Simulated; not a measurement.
# TaN: the cost of one run

Program: an electronic-structure code. Level of theory: DFT PBE, scalar-relativistic, plane waves, PAW. These are calculated values, not measurements.

3 further runs of the same task are left out: 3 set aside as unsound or not needed.

## 1. The structure to begin with

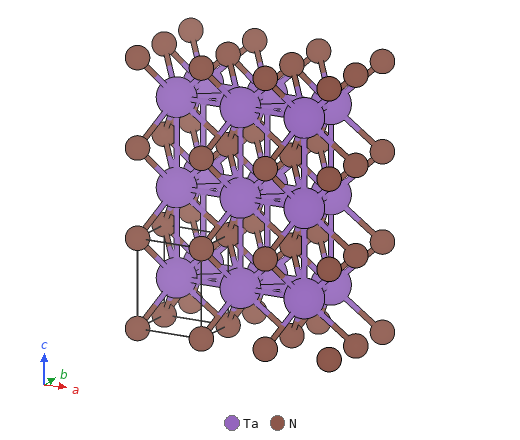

Start, viewed slightly off an axis; tantalum purple, nitrogen brown. 3×2×3 cells are drawn. Atoms on the faces are drawn again on the opposite ones.

Structure file:

```
Ta N
1.0
     2.95047    0.00000    0.00000
    -1.47524    2.55518    0.00000
     0.00000    0.00000    2.89735
Ta N
1 1
Direct
  0.33333 0.66667 0.50000
  0.00000 0.00000 0.00000
```

This cell was relaxed beforehand with the same method: volume 10.92 Å³/atom, gap on the mesh none (metal).

## 2. Relaxing at 40 GPa

What is minimised here is the enthalpy; the energy can go up as the cell is squeezed.

input.yaml

```yaml
crystal:
  lattice:
    - [2.9504707838, 0.0, 0.0]
    - [-1.4752353919, 2.5551826519, 0.0]
    - [0.0, 0.0, 2.8973536936]
  atoms:
    - { symbol: Ta, position: [0.3333333333, 0.6666666667, 0.5] }
    - { symbol: "N", position: [0.0, 0.0, 0.0] }
basis:
  ecutwfc: 420
kpoints:
  mp_grid: { grid: [18, 18, 14] }
hamiltonian:
  xc: pbe
scf:
  occupations: { method: fermi_dirac, width: 0.15 }
output:
  forces: true
  stress: true
  eigenvalues: true
relax:
  adjacent_minimum: "off"
  f_tol: 0.001
  max_steps: 60
  cell: { stress_tol: 0.02, p_target: 40.0 }
```

On the command line:

```sh
$ dft run input.yaml --threads 1 --pin off --max-ram 3072MiB --backend cpu --events-out ev --progress --plain --runs-dir out
```

Q: Estimate wall time and peak memory on 1 thread of Arm Neoverse V2, shared host.

About 70 s, with a peak of 0.43 GiB.
